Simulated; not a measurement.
LiSi4 (slab)

The calculation's input:

```
crystal:
  lattice:
    - [3.8675355481, 0.0, 0.0]
    - [-1.9337677741, 3.3493840347, 0.0]
    - [0.0, 0.0, 19.4372968034]
  atoms:
    - { symbol: Si, position: [0.3333333333, 0.6666666667, 0.2057899326] }
    - { symbol: Si, position: [0.0, 0.0, 0.2464055283] }
    - { symbol: Si, position: [0.0, 0.0, 0.3748662348] }
    - { symbol: Si, position: [0.6666666667, 0.3333333333, 0.4083539436] }
    - { symbol: Li, position: [1.0, 1.0, 0.5022743284], spin: 1.0 }
basis:
  ecutwfc: 420
kpoints:
  mp_grid: { grid: [9, 9, 1] }
hamiltonian:
  xc: pbe
  pseudopotentials: { kind: paw, paw: { folder: soft_1 } }
scf:
  occupations: { method: gaussian, width: 0.05 }
output:
  forces: true
  eigenvalues: true
  populations: true
  write_density: true
  write_potential: true
  elf: true
  volumetric_format: npy
magnetization:
  spin_polarized: true
relax:
  adjacent_minimum: "off"
  f_tol: 0.025
  max_steps: 16
  constraints: [{ sites: [0, 1, 2, 3] }, { sites: [4], fix: xy }]
efield:
  axis: 3
  dipole_correction: true
  ramp_width: 0.04
```

Command:

```sh
dft run input.yaml --threads 1 --pin off --max-ram 3072MiB --backend cpu --events-out ev --progress --plain --runs-dir out
```

The fields are those of the run's last geometry, not of the input's.

A point of a scan over the structure, not its minimum; not relaxed (largest force 1.7 eV/Å); PAW files of the earlier set (soft_1); spin-polarised.

All numbers below come from DFT PBE, scalar-relativistic, plane waves, PAW.

In a PAW calculation such maps are meaningful between the atoms, not at the nuclei.

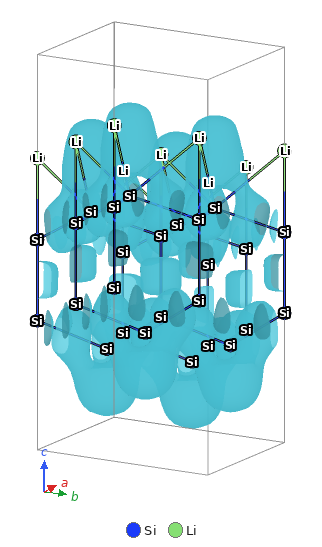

Figure 1. Isosurface of the electron localisation function at 0.75 (cyan), seen at an oblique angle. Core shells and regions of very low density are left out. Sticks mark near contacts.

**What do the ELF domains correspond to?**

At this value the surface marks out one region between bonded Si–Si atoms (shared pairs), one region on Si in which the atom's valence shell and bonds are merged and one region wrapped around Si (its valence shell), counted in one cell of 5 atoms. Counts are for one cell; the picture repeats the cell along the surface. Profiles from the grid: Si–Si (2.33 Å): the ELF peaks at about 0.95 between the atoms. Li–Si (2.52 Å): the ELF peaks at about 0.55 in the valence shell of Si, 1.0 Å from its nucleus, and is about 0.45 at the midpoint.

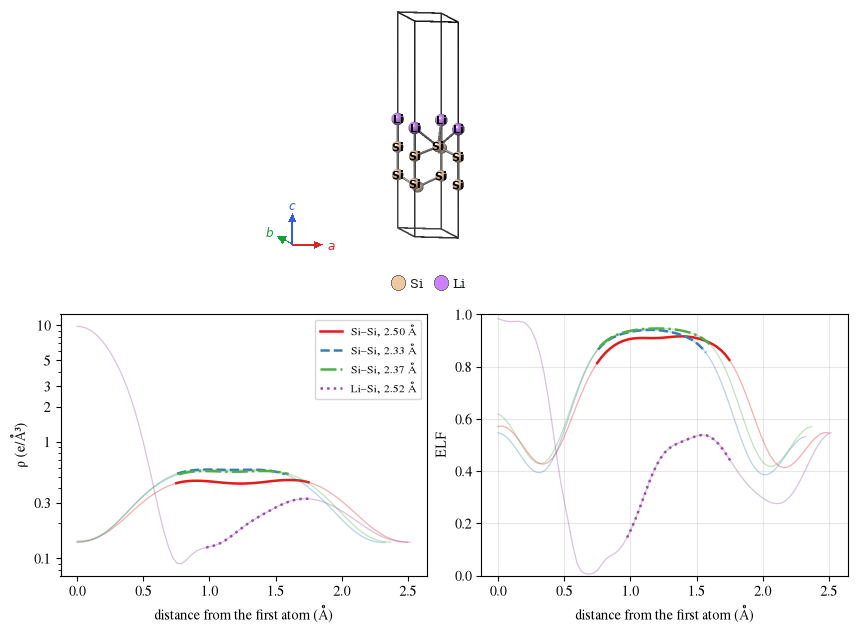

Figure 2. Valence pseudo-density and electron localisation function along straight lines between neighbouring atoms. Thin, pale parts lie inside the atomic spheres. The structure is drawn too.

**What can be read from the curves?**

Si–Si (2.50 Å): ρ at the midpoint is about 0.44 e/Å³; the ELF peaks at about 0.90 between the atoms.
Si–Si (2.33 Å): the density is about 0.57 e/Å³ at the midpoint; the ELF peaks at about 0.95 between the atoms.
Si–Si (2.37 Å): ρ at the midpoint is about 0.55 e/Å³; the ELF peaks at about 0.95 between the atoms (a covalent bond).
Li–Si (2.52 Å): the density is about 0.19 e/Å³ at the midpoint; the ELF peaks at about 0.55 in the valence shell of Si, 1.0 Å from its nucleus, and is about 0.45 at the midpoint.

**Does the calculation give a band gap?**

It is gapped, with a Kohn–Sham gap of 0.33 eV on the k-point mesh (the band edges may lie off the mesh, which would make the gap smaller).

The PBE relaxation behind this (5 atoms in its input) took 52 s (wall time) on one thread of Arm Neoverse V1, with a peak memory of 0.44 GiB. The host was shared with other jobs. The program was a development build.
